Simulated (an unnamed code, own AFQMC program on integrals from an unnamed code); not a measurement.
**CH₅Cl₂GaSe (singlet): quantum Monte Carlo beside coupled cluster, def2-SVP**

How near does AFQMC come to the top of the ladder for CH₅Cl₂GaSe (singlet)?

Computed with the unnamed code, Gaussian basis, and an in-house AFQMC program on its integrals; all values are calculated. Level: def2-SVP, frozen cores.

Plan: CCSD(T) on RHF; PBE (unrestricted); CCSD(T) on RHF; r2SCAN (unrestricted); PBE0 (unrestricted); B3LYP (unrestricted); wB97M-V (unrestricted); B2PLYP (unrestricted); CCSD(T) on RHF; Phaseless AFQMC, CISD trial on RHF; Phaseless AFQMC, single-determinant trial on RHF; UHF.

## (1) The system

The geometry is a PBE0/def2-SVP stationary point (not a proven minimum). No spin-orbit coupling is included. The filled d shell of Ga, Se may be among the frozen orbitals whatever the setting's name suggests; the logs give the count.

10 atoms, charge 0, spin multiplicity 1.

Atoms are counted from 1 here; the program's logs count them from 0.

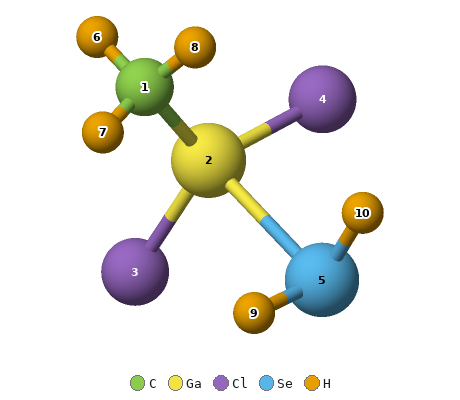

The structure; carbon green, gallium yellow, chlorine purple, selenium blue, hydrogen amber; atoms are numbered from 1 in the order of the file.

As a file:

```xyz
10
CH5Cl2GaSe
C    -1.3822   -0.6499   -0.0176
Ga    0.5493   -0.8145   -0.2646
Cl    1.7726   -1.7983    1.2460
Cl    1.3997   -0.9039   -2.2682
Se    1.5690    1.6454    0.2545
H    -1.8532   -1.6249   -0.2154
H    -1.6207   -0.3545    1.0144
H    -1.8045    0.0855   -0.7176
H     0.8387    1.9195    1.5035
H     0.6142    2.4443   -0.5321
```

## (2) CCSD(T) on RHF

in.yaml

```yaml
crystal:
  periodic: [false, false, false]
  atoms:
    - {symbol: C, position_ang: [-1.382161, -0.649927, -0.017643]}
    - {symbol: Ga, position_ang: [0.549299, -0.814474, -0.264554]}
    - {symbol: Cl, position_ang: [1.772640, -1.798285, 1.245952]}
    - {symbol: Cl, position_ang: [1.399730, -0.903894, -2.268197]}
    - {symbol: Se, position_ang: [1.568998, 1.645353, 0.254515]}
    - {symbol: H, position_ang: [-1.853192, -1.624858, -0.215378]}
    - {symbol: H, position_ang: [-1.620725, -0.354515, 1.014361]}
    - {symbol: H, position_ang: [-1.804496, 0.085510, -0.717642]}
    - {symbol: H, position_ang: [0.838699, 1.919494, 1.503539]}
    - {symbol: H, position_ang: [0.614209, 2.444296, -0.532053]}
basis:
  gaussian: {orbitals: def2-SVP}
magnetization: {spin_polarized: false}
correlation: {method: ccsd_t, electrons: outside_noble_gas, hamiltonian_folder: ham}
```

Launch:

```console
dft run in.yaml --threads 1 --pin off --events-out ev --progress --plain --max-ram 24576MiB --backend cuda --devices 0, --max-vram 18GiB
```

The program printed:

```text
Functional definition: HF
  name "HF"
  cite "Fock, Z. Phys. 61, 126 (1930) doi:10.1007/BF01340294"
  parent pbe
  exchange = exact_x
  correlation = 0
1351 factors; integrals over basis functions are off by at most 9.9e-4 eV
mean field evaluation 1: about -143731.8931 eV, gradient 2.8e1 eV
mean field evaluation 2: about -143731.9254 eV, gradient 2.8e1 eV
mean field evaluation 4: about -143734.4385 eV, gradient 3.3e0 eV
mean field evaluation 8: about -143734.4755 eV, gradient 1.9e-4 eV
mean field evaluation 16: about -143734.3978 eV, gradient 3.3e0 eV
mean field -143734.47550847 eV, -5282.1445482096 hartree, gradient 2.8e-6 eV, S^2 0.000000; 0 other end points of the search recorded, 0 dependent functions left out
39 core orbitals not correlated: weight in the atoms' cores, before any rotation towards them, 0.982 or more for the frozen orbitals, at most 0.019 for the correlated occupied ones
reference -143734.47550847 eV, -5282.1445482096 hartree; 16, 16 occupied and 84, 84 virtual orbitals, 1351 factors
second order -16.52743999 eV of doubles, -0.00000000 eV of singles
cycle   1  -17.78016884 eV  change    -1.3e0 eV  update   8.4e-2
cycle   2  -18.19512318 eV  change   -4.1e-1 eV  update   2.5e-2
cycle   3  -18.25328317 eV  change   -5.8e-2 eV  update   9.6e-3
cycle   4  -18.25230125 eV  change    9.8e-4 eV  update   2.4e-3
cycle   5  -18.25147310 eV  change    8.3e-4 eV  update   7.2e-4
cycle   6  -18.25132224 eV  change    1.5e-4 eV  update   2.4e-4
cycle   7  -18.25131955 eV  change    2.7e-6 eV  update   8.2e-5
cycle   8  -18.25133894 eV  change   -1.9e-5 eV  update   2.9e-5
perturbative correction -0.44827666 eV, -0.0164738632 hartree
Total energy: -143753.17512407 eV, -5282.8317464077 hartree
```

Wall time 4.8 s (1 × NVIDIA H100 80GB HBM3 with 1 thread of AMD EPYC 7R13 (Zen 3), shared host); peak host memory 0.8 GiB.

From the report: correlation -18.6996 eV; T1 0.009; largest double amplitude 0.05.

This run also writes the integrals to the folder ham.

## (3) PBE (unrestricted)

in.yaml, as its differences from that of step 2:

```diff
@@ -15,3 +15,4 @@
   gaussian: {orbitals: def2-SVP}
-magnetization: {spin_polarized: false}
-correlation: {method: ccsd_t, electrons: outside_noble_gas, hamiltonian_folder: ham}
+magnetization: {spin_polarized: true, initial_magnetization: 0}
+hamiltonian: {xc: {name: PBE}}
+output: {orbitals: {seedname: orbitals}}
```

Launch:

```console
dft run in.yaml --threads 1 --pin off --events-out ev --progress --plain --max-ram 8192MiB --backend cpu
```

The program printed:

```text
Functional definition: PBE
  name "PBE"
  cite "Perdew, Burke & Ernzerhof, Phys. Rev. Lett. 77, 3865 (1996) doi:10.1103/PhysRevLett.77.3865"
  parent pbe
  parameter kappa = 0.804
  parameter beta = 0.06672455060314922
  exchange = pbe_x(kappa = kappa, mu = beta*pi^2/3)
  correlation = pbe_c(beta = beta)
1539 factors; their error is unknown
mean field evaluation 1: about -143833.1713 eV, gradient 4.5e1 eV
mean field evaluation 2: about -143816.0570 eV, gradient 6.9e1 eV
mean field evaluation 4: about -143842.0801 eV, gradient 4.1e0 eV
mean field evaluation 8: about -143842.0202 eV, gradient 1.4e-1 eV
mean field evaluation 16: about -143842.0202 eV, gradient 3.5e-5 eV
mean field -143842.02024340 eV, -5286.0967443218 hartree, gradient 3.5e-5 eV, S^2 0.000000; 0 other end points of the search recorded, 0 dependent functions left out
reference -143842.02028274 eV, -5286.0967457675 hartree; 55, 55 occupied and 84, 84 virtual orbitals, 1539 factors
Total energy: -143842.02028274 eV, -5286.0967457675 hartree
```

Wall time 7 s (1 thread of AMD EPYC 7R13 (Zen 3), shared host); peak memory 0.72 GiB.

From the report: ⟨S²⟩ of the determinant 0.000 (pure singlet: 0.00).

## (4) CCSD(T) on RHF

in.yaml, as its differences from that of step 3:

```diff
@@ -14,5 +14,4 @@
 basis:
-  gaussian: {orbitals: def2-SVP}
-magnetization: {spin_polarized: true, initial_magnetization: 0}
-hamiltonian: {xc: {name: PBE}}
-output: {orbitals: {seedname: orbitals}}
+  gaussian: {orbitals: def2-TZVPP}
+magnetization: {spin_polarized: false}
+correlation: {method: ccsd_t, electrons: outside_noble_gas}
```

Launch:

```console
dft run in.yaml --threads 1 --pin off --events-out ev --progress --plain --max-ram 24576MiB --backend cuda --devices 0, --max-vram 18GiB
```

The program printed, cut to the lines that bear on the results:

```text
Functional definition: HF
  name "HF"
  cite "Fock, Z. Phys. 61, 126 (1930) doi:10.1007/BF01340294"
  parent pbe
[...]
1702 factors; integrals over basis functions are off by at most 1.1e-3 eV
[...]
mean field -143759.09473131 eV, -5283.0492879614 hartree, gradient 1.7e-6 eV, S^2 0.000000; 0 other end points of the search recorded, 0 dependent functions left out
39 core orbitals not correlated: weight in the atoms' cores, before any rotation towards them, 0.982 or more for the frozen orbitals, at most 0.021 for the correlated occupied ones
reference -143759.09473131 eV, -5283.0492879614 hartree; 16, 16 occupied and 226, 226 virtual orbitals, 1702 factors
second order -21.91217945 eV of doubles, -0.00000000 eV of singles
cycle   1  -23.18711304 eV  change    -1.3e0 eV  update   9.1e-2
[...]
cycle   8  -23.77006000 eV  change   -1.2e-5 eV  update   3.4e-5
perturbative correction -0.97194498 eV, -0.0357183192 hartree
Total energy: -143783.83673629 eV, -5283.9585398738 hartree
```

It took 5.5 s on 1 × NVIDIA H100 80GB HBM3 with 1 thread of AMD EPYC 7R13 (Zen 3), shared host; peak host memory 0.83 GiB.

From the report: correlation -24.7420 eV; T1 0.009; largest double amplitude 0.04.

## (5) r2SCAN (unrestricted)

in.yaml, as its differences from that of step 4:

```diff
@@ -14,4 +14,4 @@
 basis:
-  gaussian: {orbitals: def2-TZVPP}
-magnetization: {spin_polarized: false}
-correlation: {method: ccsd_t, electrons: outside_noble_gas}
+  gaussian: {orbitals: def2-SVP}
+magnetization: {spin_polarized: true, initial_magnetization: 0}
+hamiltonian: {xc: {name: r2SCAN}}
```

Launch:

```console
dft run in.yaml --threads 1 --pin off --events-out ev --progress --plain --max-ram 8192MiB --backend cpu
```

The program printed:

```text
Functional definition: r2SCAN
  name "r2SCAN"
  cite "Furness, Kaplan, Ning, Perdew & Sun, J. Phys. Chem. Lett. 11, 8208 (2020) doi:10.1021/acs.jpclett.0c02405"
  cite "Furness, Kaplan, Ning, Perdew & Sun, J. Phys. Chem. Lett. 11, 9248 (2020) doi:10.1021/acs.jpclett.0c03077"
  parent r2scan
  parameter k0 = 0.174
  parameter k1 = 0.065
  parameter a1 = 4.9479
  exchange = r2scan_x(k0 = k0, k1 = k1, a1 = a1)
  correlation = r2scan_c
1539 factors; their error is unknown
mean field evaluation 1: about -143862.5287 eV, gradient 4.0e1 eV
mean field evaluation 2: about -143853.4302 eV, gradient 5.5e1 eV
mean field evaluation 4: about -143869.5483 eV, gradient 2.2e0 eV
mean field evaluation 8: about -143869.5675 eV, gradient 6.9e-2 eV
mean field evaluation 16: about -143869.4175 eV, gradient 2.2e-5 eV
mean field -143869.41747646 eV, -5287.1035740662 hartree, gradient 2.3e-5 eV, S^2 0.000000; 0 other end points of the search recorded, 0 dependent functions left out
reference -143869.41748905 eV, -5287.1035745288 hartree; 55, 55 occupied and 84, 84 virtual orbitals, 1539 factors
Total energy: -143869.41748905 eV, -5287.1035745288 hartree
```

Wall time 17 s (1 thread of AMD EPYC 7R13 (Zen 3), shared host); peak memory 0.72 GiB.

From the report: ⟨S²⟩ of the determinant 0.000 (pure singlet: 0.00).

## (6) PBE0 (unrestricted)

in.yaml, as its differences from that of step 5:

```diff
@@ -16,2 +16,3 @@
 magnetization: {spin_polarized: true, initial_magnetization: 0}
-hamiltonian: {xc: {name: r2SCAN}}
+hamiltonian: {xc: {name: PBE0}}
+output: {orbitals: {seedname: orbitals}}
```

Same command.

The program printed:

```text
Functional definition: PBE0
  name "PBE0"
  cite "Adamo & Barone, J. Chem. Phys. 110, 6158 (1999) doi:10.1063/1.478522"
  cite "Perdew, Burke & Ernzerhof, Phys. Rev. Lett. 77, 3865 (1996) doi:10.1103/PhysRevLett.77.3865"
  parent pbe
  parameter a = 0.25
  parameter kappa = 0.804
  parameter beta = 0.06672455060314922
  exchange = (1 - a)*pbe_x(kappa = kappa, mu = beta*pi^2/3) + a*exact_x
  correlation = pbe_c(beta = beta)
1351 factors; integrals over basis functions are off by at most 9.9e-4 eV
mean field evaluation 1: about -143842.2754 eV, gradient 3.4e1 eV
mean field evaluation 2: about -143839.5494 eV, gradient 4.1e1 eV
mean field evaluation 4: about -143847.6454 eV, gradient 1.1e0 eV
mean field evaluation 8: about -143847.7268 eV, gradient 5.5e-2 eV
mean field evaluation 16: about -143847.7268 eV, gradient 2.8e-5 eV
mean field -143847.72681978 eV, -5286.3064571358 hartree, gradient 2.8e-5 eV, S^2 0.000000; 0 other end points of the search recorded, 0 dependent functions left out
reference -143847.72684952 eV, -5286.3064582285 hartree; 55, 55 occupied and 84, 84 virtual orbitals, 1351 factors
Total energy: -143847.72684952 eV, -5286.3064582285 hartree
```

Run time: 12 s. Hardware: 1 thread of AMD EPYC 7R13 (Zen 3), shared host; peak memory 0.72 GiB.

From the report: ⟨S²⟩ of the determinant 0.000 (pure singlet: 0.00).

## (7) B3LYP (unrestricted)

in.yaml, as its differences from that of step 6:

```diff
@@ -16,3 +16,2 @@
 magnetization: {spin_polarized: true, initial_magnetization: 0}
-hamiltonian: {xc: {name: PBE0}}
-output: {orbitals: {seedname: orbitals}}
+hamiltonian: {xc: {name: B3LYP}}
```

Launched as before.

The program printed, cut to the lines that bear on the results:

```text
Functional definition: B3LYP
  name "B3LYP"
  cite "Stephens, Devlin, Chabalowski & Frisch, J. Phys. Chem. 98, 11623 (1994) doi:10.1021/j100096a001"
  cite "Becke, Phys. Rev. A 38, 3098 (1988) doi:10.1103/PhysRevA.38.3098"
  cite "Lee, Yang & Parr, Phys. Rev. B 37, 785 (1988) doi:10.1103/PhysRevB.37.785"
  cite "Vosko, Wilk & Nusair, Can. J. Phys. 58, 1200 (1980) doi:10.1139/p80-159"
[...]
1351 factors; integrals over basis functions are off by at most 9.9e-4 eV
[...]
mean field -143874.87901406 eV, -5287.3042818709 hartree, gradient 1.8e-5 eV, S^2 0.000000; 0 other end points of the search recorded, 0 dependent functions left out
reference -143874.87928479 eV, -5287.3042918201 hartree; 55, 55 occupied and 84, 84 virtual orbitals, 1351 factors
Total energy: -143874.87928479 eV, -5287.3042918201 hartree
```

Run time: 12 s. Hardware: 1 thread of AMD EPYC 7R13 (Zen 3), shared host; peak memory 0.72 GiB.

From the report: ⟨S²⟩ of the determinant 0.000 (pure singlet: 0.00).

## (8) wB97M-V (unrestricted)

in.yaml, as its differences from that of step 7:

```diff
@@ -16,2 +16,3 @@
 magnetization: {spin_polarized: true, initial_magnetization: 0}
-hamiltonian: {xc: {name: B3LYP}}
+hamiltonian: {xc: {name: wB97M-V}}
+output: {orbitals: {seedname: orbitals}}
```

Same command.

The program printed, cut to the lines that bear on the results:

```text
Functional definition: wB97M-V
  name "wB97M-V"
  cite "Mardirossian & Head-Gordon, J. Chem. Phys. 144, 214110 (2016) doi:10.1063/1.4952647"
  cite "Becke, J. Chem. Phys. 107, 8554 (1997) doi:10.1063/1.475007"
  cite "Vydrov & Van Voorhis, J. Chem. Phys. 133, 244103 (2010) doi:10.1063/1.3521275"
  # Of w^i u^j: cxij and so on, Table III.
[...]
  gx(w, u) = 1 - cx + cx01*u + cx10*w
  gss(w, u) = css00 + css04*u^4 + css10*w + css20*w^2 + css43*w^4*u^3
  gos(w, u) = cos00 + cos10*w + (cos20 + cos21*u)*w^2 + (cos60 + cos61*u)*w^6
[...]
      + integral(e_c_pw_mod_opposite_spin*gos(b97_w_opposite, b97_u_opposite)) + vv10(b, c)
1351 factors; integrals over basis functions are off by at most 9.9e-4 eV
325 factors; integrals over basis functions are off by at most 4.8e-6 eV
[...]
mean field -143863.48156612 eV, -5286.8854333848 hartree, gradient 5.5e-5 eV, S^2 0.000000; 0 other end points of the search recorded, 0 dependent functions left out
reference -143863.48161245 eV, -5286.8854350872 hartree; 55, 55 occupied and 84, 84 virtual orbitals, 1351 factors
Total energy: -143863.48161245 eV, -5286.8854350872 hartree
```

Wall time 38 s (1 thread of AMD EPYC 7R13 (Zen 3), shared host); peak memory 0.99 GiB.

From the report: ⟨S²⟩ of the determinant 0.000 (pure singlet: 0.00).

(Part 1 of 2 ends here.)
